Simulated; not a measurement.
## Band-structure calculation, with input and output: Sn3Se2S

System: Sn3Se2S (Cmcm, 12 atoms in the cell).
Method: DFT PBE, scalar-relativistic, plane waves, PAW, no spin polarisation.

The structure was made by a generator, so it may or may not be a known phase.

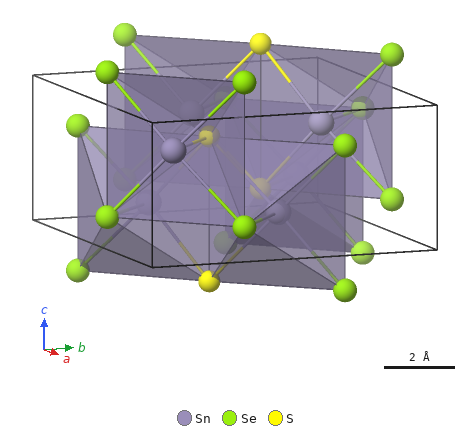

*The structure as given in the input (polyhedral view of the cell of the calculation, seen slightly off an axis; polyhedra are completed across the faces of the cell). An atom can appear more than once, as a periodic image.*

## Input file
```yaml
crystal:
  lattice:
    - [6.3542029213, -5.9885230611, 0.0]
    - [6.3542029213, 5.9885230611, 0.0]
    - [0.0, 0.0, 4.2386386707]
  atoms:
    - { symbol: Sn, position: [0.7902061929, 0.5305655624, 0.25] }
    - { symbol: Sn, position: [0.4694344376, 0.2097938071, 0.25] }
    - { symbol: Sn, position: [0.127311153, 0.872688847, 0.25] }
    - { symbol: Sn, position: [0.5305655624, 0.7902061929, 0.75] }
    - { symbol: Sn, position: [0.2097938071, 0.4694344376, 0.75] }
    - { symbol: Sn, position: [0.872688847, 0.127311153, 0.75] }
    - { symbol: Se, position: [0.0273857756, 0.3117278947, 0.25] }
    - { symbol: Se, position: [0.6882721053, 0.9726142244, 0.25] }
    - { symbol: Se, position: [0.3117278947, 0.0273857756, 0.75] }
    - { symbol: Se, position: [0.9726142244, 0.6882721053, 0.75] }
    - { symbol: S, position: [0.3445747402, 0.6554252598, 0.25] }
    - { symbol: S, position: [0.6554252598, 0.3445747402, 0.75] }
basis:
  ecutwfc: 420
kpoints:
  mp_grid: { grid: [4, 4, 8] }
  band_path:
    path:
      - [[0.0, 0.0, 0.0], [0.5, 0.5, 0.0], [0.47205334, 0.52794666, 0.0]]
      - [[-0.47205334, 0.47205334, 0.0], [0.0, 0.0, 0.0], [0.0, 0.0, 0.5], [-0.47205334, 0.47205334, 0.5]]
      - [[0.47205334, 0.52794666, 0.5], [0.5, 0.5, 0.5], [0.5, 0.5, 0.0]]
      - [[0.0, 0.0, 0.0], [0.0, 0.5, 0.0], [0.0, 0.5, 0.5], [0.0, 0.0, 0.5], [0.5, 0.5, 0.5]]
    npoints: 10
hamiltonian:
  xc: pbe
scf:
  occupations: { method: gaussian, width: 0.02 }
  n_extra_bands: 30
output:
  forces: true
  stress: true
  eigenvalues: true
  populations: true
  dos: { projected: true, de: 0.02, nscf_kmesh: { grid: [6, 6, 12] } }
  bader: false
  write_density: true
  write_potential: true
  elf: true
  volumetric_format: npy
```

Machine: 1 thread of Arm Neoverse V2, 24 GiB of memory available, shared host.

Launch command:
```bash
dft run input.yaml --threads 1 --pin off --max-ram 2560MiB --backend cpu --events-out ev --progress --plain --runs-dir out
```

## The program's output
```
scf.n_extra_bands = 30 over 80 filled bands (N_el = 160.0): the run solves 110 bands
Engine: dft, aarch64-unknown-linux-gnu
Pseudopotentials: kind: paw
Pseudopotential: Sn, paw, valence charge 14, recommended cutoff 420 eV (normal), Sn.paw
Pseudopotential: Se, paw, valence charge 16, recommended cutoff 420 eV (normal), Se.paw
Pseudopotential: S, paw, valence charge 6, recommended cutoff 420 eV (normal), S.paw
Functional definition: PBE
  parameter kappa = 0.804
  parameter beta = 0.06672455060314922
  exchange = pbe_x(kappa = kappa, mu = beta*pi^2/3)
  correlation = pbe_c(beta = beta)
Crystal: 12 atoms, lattice volume = 322.580 Å³
Basis set: ecut = 420 eV, 6295 PW (Γ), exchange–correlation on 120×120×60 points (8 copies of the dense FFT grid, shifted against one another)
Bands: 110, of which v1, the nominal top of the filled ones, is band 80 counted from 1 (79 counted from 0)
Symmetry: 8 space group operations
Space group: Cmcm (ITA 63), of the structure as read, at distance tolerance 6.9e-5 Å
k-points: 35 of 128
Non-local potential: Sn, projectors of the file, l = 0: 2, l = 1: 2, l = 2: 2, l = 3: 2
Non-local potential: Se, projectors of the file, l = 0: 2, l = 1: 2, l = 2: 3, l = 3: 1
Non-local potential: S, projectors of the file, l = 0: 2, l = 1: 2, l = 2: 2
PAW form: soft (Blöchl's): semilocal exchange-correlation on the pseudo side does not see the compensation charge
PAW one-centre angular grid: Sn, 590 points (default); XC on 64 Gauss nodes
PAW one-centre angular grid: Se, 590 points (default); XC on 64 Gauss nodes
PAW one-centre angular grid: S, 110 points (default); XC on 64 Gauss nodes
Initial density: superposition of atomic densities (neutral atoms: chi_scale 0, normalization atom), corrected by the library's trained network
Initial wavefunctions: pseudopotential atomic-orbital guess
Functional: x = pbe(κ = 0.804, μ = 0.2195149727645171), c = pbe(β = 0.06672455060314922)
SCF iter   1: F=—  HF=-59830.827013 eV  |F-HF|=—  |Δ(HF+E_count)|=         —  Δρ=1.11e-3  dr2=5.22e-3  ethr=1.77e-3  ⟨swp⟩=6.0  Hψ=15410  notcnv=0  defer=364
preconditioner: auto → Resta (q_TF=auto, 2.427 Å⁻¹)  ε∞=2.5  [insulator: Δε(μ)=0.470 eV  Ē_g=18.392 eV  σ=0.020 eV  W_gap=1.00  n_scr=78 (ndim 8)  ℏωp=22.6 eV  f_vac=0.002  D(μ)=0.00/eV (n_scr^D=0)  ε∞_Penn≈2.5]
SCF iter   2: F=—  HF=-59830.823328 eV  |F-HF|=—  |Δ(HF+E_count)|=   3.69e-3  Δρ=6.57e-4  dr2=1.38e-3  ethr=3.26e-6  ⟨swp⟩=2.0  Hψ=7455  notcnv=0  defer=793
SCF iter   3: F=—  HF=-59830.823824 eV  |F-HF|=—  |Δ(HF+E_count)|=   4.96e-4  Δρ=2.58e-4  dr2=1.97e-4  ethr=8.61e-7  ⟨swp⟩=2.0  Hψ=5133  notcnv=0  defer=793
SCF iter   4: F=—  HF=-59830.823969 eV  |F-HF|=—  |Δ(HF+E_count)|=   1.45e-4  Δρ=7.36e-5  dr2=1.63e-5  ethr=1.23e-7  ⟨swp⟩=2.0  Hψ=5790  notcnv=0  defer=793
SCF iter   5: F=—  HF=-59830.823837 eV  |F-HF|=—  |Δ(HF+E_count)|=   1.32e-4  Δρ=1.94e-5  dr2=1.12e-6  ethr=1.02e-8  ⟨swp⟩=2.0  Hψ=5833  notcnv=0  defer=793
SCF iter   6: F=—  HF=-59830.823837 eV  |F-HF|=—  |Δ(HF+E_count)|=   2.45e-8  Δρ=6.21e-6  dr2=1.32e-7  ethr=7.01e-10  ⟨swp⟩=2.0  Hψ=5833  notcnv=0  defer=793
SCF iter   7: F=-59830.823837 eV  HF=-59830.823837 eV  |F-HF|=5.14e-9  |Δ(HF+E_count)|=   1.27e-7  Δρ=1.80e-6  dr2=1.07e-8  ethr=6.25e-11  ⟨swp⟩=18.0  Hψ=30434  notcnv=0
SCF 1 converged in 7 iterations: F = -59830.823837 eV  dr2 = 1.07e-8
  greatest PAW one-centre occupation: 1.000 electrons in one spin orbital (limit 2), on the Se atom at site 9 (counted from 0), in its partial waves of l = 2
```

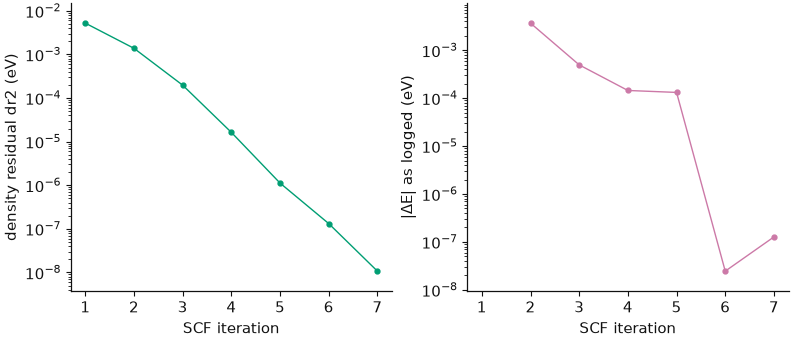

*Convergence of the self-consistent field: density residual dr2 and size of the energy change against the SCF iteration.*

The residual falls at every step.

```
NSCF: frozen V_eff on 114 k-points
NSCF: frozen V_eff on 91 k-points
SCF converged after 7 iterations
Free energy (F): -59830.823837 eV
Harris-Foulkes:  -59830.823837 eV  (|F-HF|=5.14e-9)
Internal energy: -59830.823837 eV  (E = F + TS)
E sigma→0 (E₀):  -59830.823837 eV
Fermi energy:    8.447045 eV
--- Per-component energies (eV) ---
  E_band       = -2162.689100
  E_kinetic    = 1794.290965
  E_local      = -16543.267116  (includes V_loc(G=0)·N_el)
  E_nonlocal   = -2522.804912
  E_hartree    = 8744.605925
  E_xc         = -2908.870861
  E_vxc        = -1144.590609  (∫ρ·V_xc dr)
  E_paw        = -33645.130072  (= ΣΔE_a)
  E_vpaw       = -1235.536788  (= ΣTr[D̂ρ^β])
  E_aug_tail   = -0.002438  (compensation charges beyond the density's cutoff)
  E_ewald      = -14749.645330
  E_smearing   = -0.000000  (= −TS)
  E_closure    = -0.000000  (closes the sum)
  Σ components = -59830.823837   (vs F -59830.823837, Δ=0.00e0)
--- Forces (eV/Å), atoms counted from 1 ---
  atom   1  Sn    -0.00085626    -0.00017963    -0.00000000
  atom   2  Sn     0.00085626    -0.00017963    -0.00000000
  atom   3  Sn    -0.00000000    -0.00025318    -0.00000000
  atom   4  Sn    -0.00085626     0.00017963     0.00000000
  atom   5  Sn     0.00085626     0.00017963     0.00000000
  atom   6  Sn     0.00000000     0.00025318     0.00000000
  atom   7  Se    -0.00025478     0.00113878     0.00000000
  atom   8  Se     0.00025478     0.00113878     0.00000000
  atom   9  Se    -0.00025478    -0.00113878    -0.00000000
  atom  10  Se     0.00025478    -0.00113878    -0.00000000
  atom  11  S      0.00000000    -0.00239687     0.00000000
  atom  12  S     -0.00000000     0.00239687    -0.00000000
  max |Σ_I F_I| component: 8.67e-19 eV/Å
--- Stress (GPa, compression-positive) ---
        0.010343       0.000000      -0.000000
        0.000000       0.012982       0.000000
       -0.000000       0.000000       0.011620
  P = ⅓ Tr σ = 0.0116 GPa (0.116 kbar)
--- Band table (eV; the first three rows and the last of 35) ---
  k-point 0: bands = ["-38.9880", "-38.9880", "-38.9879", "-38.9879", "-38.9877", "-38.9876", "-38.9876", "-38.9876", "-38.9861", "-38.9861", "-38.9861", "-38.9860", "-38.9790", "-38.9789", "-38.9789", "-38.9789", "-38.9789", "-38.9789", "-38.9787", "-38.9786", "-13.1190", "-13.1186", "-13.1143", "-13.1119", "-13.1105", "-13.1084", "-13.1077", "-13.1056", "-13.0818", "-13.0783", "-13.0779", "-13.0742", "-13.0732", "-13.0713", "-13.0646", "-13.0644", "-13.0631", "-13.0628", "-13.0604", "-13.0601", "-13.0599", "-13.0587", "-13.0471", "-13.0447", "-13.0282", "-13.0277", "-13.0217", "-13.0147", "-13.0050", "-12.9945", "-5.2944", "-4.6368", "-4.5895", "-4.2113", "-4.0274", "-3.8313", "0.3902", "0.4791", "1.9791", "1.9875", "2.2745", "3.0647", "3.4699", "4.8485", "5.1819", "5.4173", "5.5614", "5.6927", "6.0403", "6.0686", "6.1220", "6.2610", "6.4296", "6.6024", "6.6686", "6.9229", "7.0823", "7.7028", "7.9483", "8.0543", "9.4591", "9.5430", "9.7600", "9.8324", "9.8407", "9.8870", "11.1209", "11.1566", "11.7461", "11.7568", "11.9204", "12.3123", "12.3752", "13.0463", "13.0821", "13.1813", "13.5655", "13.6453", "13.7339", "14.1875", "14.7408", "14.7610", "14.9134", "15.8710", "16.0139", "16.3089", "16.4771", "16.9939", "17.0058", "17.3527"]
  k-point 1: bands = ["-38.9880", "-38.9880", "-38.9879", "-38.9879", "-38.9877", "-38.9876", "-38.9876", "-38.9876", "-38.9861", "-38.9861", "-38.9861", "-38.9860", "-38.9790", "-38.9789", "-38.9789", "-38.9789", "-38.9789", "-38.9788", "-38.9787", "-38.9786", "-13.1174", "-13.1172", "-13.1160", "-13.1110", "-13.1103", "-13.1093", "-13.1084", "-13.1072", "-13.0828", "-13.0783", "-13.0754", "-13.0748", "-13.0733", "-13.0709", "-13.0656", "-13.0643", "-13.0624", "-13.0618", "-13.0612", "-13.0598", "-13.0593", "-13.0564", "-13.0484", "-13.0459", "-13.0301", "-13.0277", "-13.0184", "-13.0141", "-13.0052", "-12.9957", "-5.2168", "-4.5811", "-4.5319", "-4.1797", "-4.0008", "-3.8352", "0.4866", "0.5739", "1.9668", "1.9886", "2.0013", "2.8299", "3.5300", "4.6764", "4.8255", "5.1072", "5.2935", "5.9049", "5.9594", "6.0218", "6.0727", "6.1312", "6.3209", "6.3821", "6.7550", "7.3509", "7.3870", "7.3961", "7.5175", "7.5994", "9.3907", "9.4572", "9.8687", "10.0468", "10.4479", "10.5029", "11.1415", "11.1751", "11.8254", "11.8293", "12.2146", "12.5101", "12.6935", "12.7248", "12.7818", "13.0374", "13.3418", "13.3747", "13.3830", "14.3572", "14.8086", "15.0659", "15.2923", "15.7207", "15.7978", "15.8731", "15.9505", "17.0733", "17.1899", "17.1904"]
  k-point 2: bands = ["-38.9880", "-38.9880", "-38.9879", "-38.9879", "-38.9877", "-38.9876", "-38.9876", "-38.9876", "-38.9861", "-38.9861", "-38.9861", "-38.9861", "-38.9790", "-38.9789", "-38.9789", "-38.9789", "-38.9789", "-38.9788", "-38.9787", "-38.9787", "-13.1202", "-13.1171", "-13.1141", "-13.1134", "-13.1124", "-13.1114", "-13.1063", "-13.1041", "-13.0823", "-13.0797", "-13.0777", "-13.0718", "-13.0705", "-13.0701", "-13.0697", "-13.0647", "-13.0610", "-13.0597", "-13.0595", "-13.0586", "-13.0570", "-13.0532", "-13.0504", "-13.0488", "-13.0328", "-13.0270", "-13.0134", "-13.0125", "-13.0059", "-12.9985", "-4.9958", "-4.4323", "-4.3775", "-4.1083", "-3.9443", "-3.8756", "0.7539", "0.8356", "1.4346", "1.9556", "1.9648", "2.2286", "3.8193", "3.8805", "3.9661", "5.2468", "5.2641", "5.4955", "5.6185", "5.6810", "5.8174", "6.1703", "6.3671", "6.4526", "6.5945", "6.7246", "7.2024", "7.3564", "7.5541", "7.6913", "8.9869", "9.0435", "10.8243", "10.8513", "10.8759", "11.0454", "11.1119", "11.3080", "11.3881", "11.8298", "11.9090", "11.9498", "12.8633", "12.9447", "13.1381", "13.2062", "13.5129", "13.7159", "13.9117", "14.0948", "14.2685", "14.6002", "14.6131", "15.8370", "16.0690", "16.7052", "16.8268", "17.3690", "17.6902", "17.7743"]
  k-point 34: bands = ["-38.9879", "-38.9879", "-38.9879", "-38.9879", "-38.9876", "-38.9876", "-38.9876", "-38.9876", "-38.9861", "-38.9861", "-38.9861", "-38.9861", "-38.9789", "-38.9789", "-38.9789", "-38.9789", "-38.9788", "-38.9788", "-38.9787", "-38.9787", "-13.1260", "-13.1260", "-13.1169", "-13.1169", "-13.1095", "-13.1095", "-13.1003", "-13.1003", "-13.0801", "-13.0801", "-13.0787", "-13.0787", "-13.0679", "-13.0679", "-13.0662", "-13.0662", "-13.0621", "-13.0621", "-13.0545", "-13.0545", "-13.0517", "-13.0517", "-13.0506", "-13.0506", "-13.0302", "-13.0302", "-13.0086", "-13.0086", "-13.0049", "-13.0049", "-4.2872", "-4.2872", "-4.1240", "-4.1240", "-4.0024", "-4.0024", "0.7107", "0.7107", "1.7400", "1.7400", "1.8370", "1.8370", "3.9345", "3.9345", "3.9629", "3.9629", "5.1324", "5.1324", "5.1696", "5.1696", "5.8058", "5.8058", "5.9356", "5.9356", "6.4221", "6.4221", "6.5777", "6.5777", "7.3878", "7.3878", "9.8234", "9.8234", "10.4705", "10.4705", "10.9331", "10.9331", "11.7295", "11.7295", "11.8877", "11.8877", "12.4125", "12.4125", "12.7866", "12.7866", "13.4022", "13.4022", "13.6782", "13.6782", "14.6088", "14.6088", "14.7696", "14.7696", "15.9014", "15.9014", "16.4416", "16.4416", "17.9958", "17.9958", "18.2835", "18.2835"]
--- Löwdin populations: 12 sites ---
  site symbol       q [e]
     0     Sn     13.5849
     1     Sn     13.5849
     2     Sn     13.5930
     3     Sn     13.5849
     4     Sn     13.5849
     5     Sn     13.5930
     6     Se     16.3191
     7     Se     16.3191
     8     Se     16.3191
     9     Se     16.3191
    10      S      6.4007
    11      S      6.4007
  spilling = 0.002479 (of n_electrons = 160.000000)
```

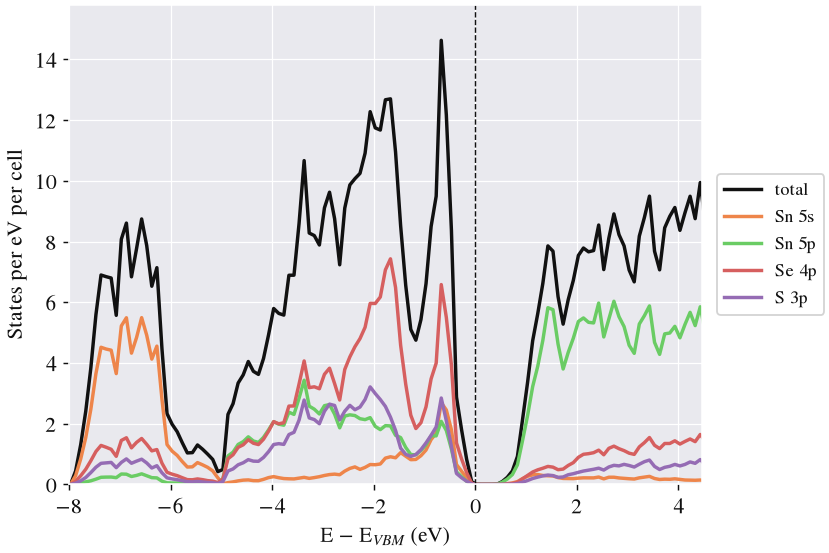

*Density of states (projected on Löwdin-orthogonalised atomic shells), with energies from the valence-band top.*

There is a gap of 0.46 eV on the k-point mesh.

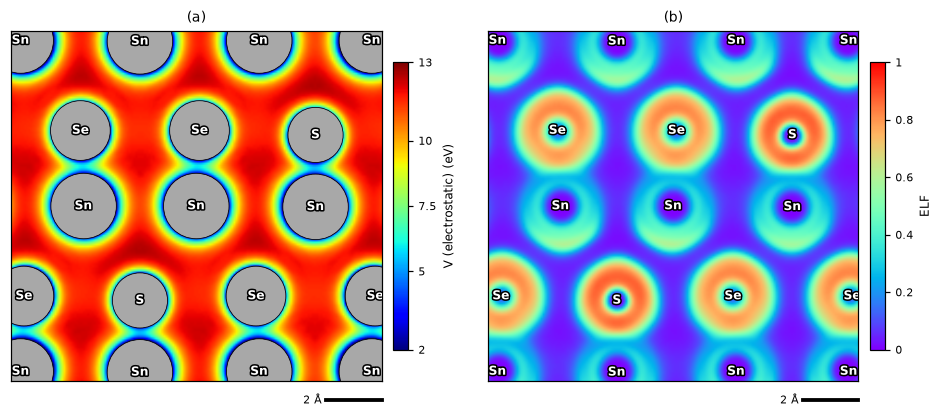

*(a) electrostatic potential (local pseudopotential plus Hartree) felt by an electron; (b) ELF on the (001) plane of the conventional cell. Grey discs, where drawn, cover atomic cores.*

Sn–S (2.60 Å): the ELF is about 0.50 at the midpoint. Sn–Se (2.73 Å): the ELF is about 0.55 at the midpoint. Outside the cores the potential energy rises away from the atoms and is highest about 1.8 Å from the nearest atoms; outside the discs it spans about 10 eV, and its zero is arbitrary. In a PAW calculation such maps are meaningful between the atoms, not at the nuclei.

## Results in brief

```tsv
quantity	value
outcome	converged
space group (tolerance 0.01 Å)	Cmcm (63)
electrons treated	160
free energy	−59830.8238 eV
Fermi energy	8.447 eV
gap on the k-point mesh	0.46 eV
gap on the band path	0.35 eV
pressure	0.01 GPa
largest force (length of the vector)	0.002 eV/Å
wall time	6.1 min
peak memory	2.2 GiB
```
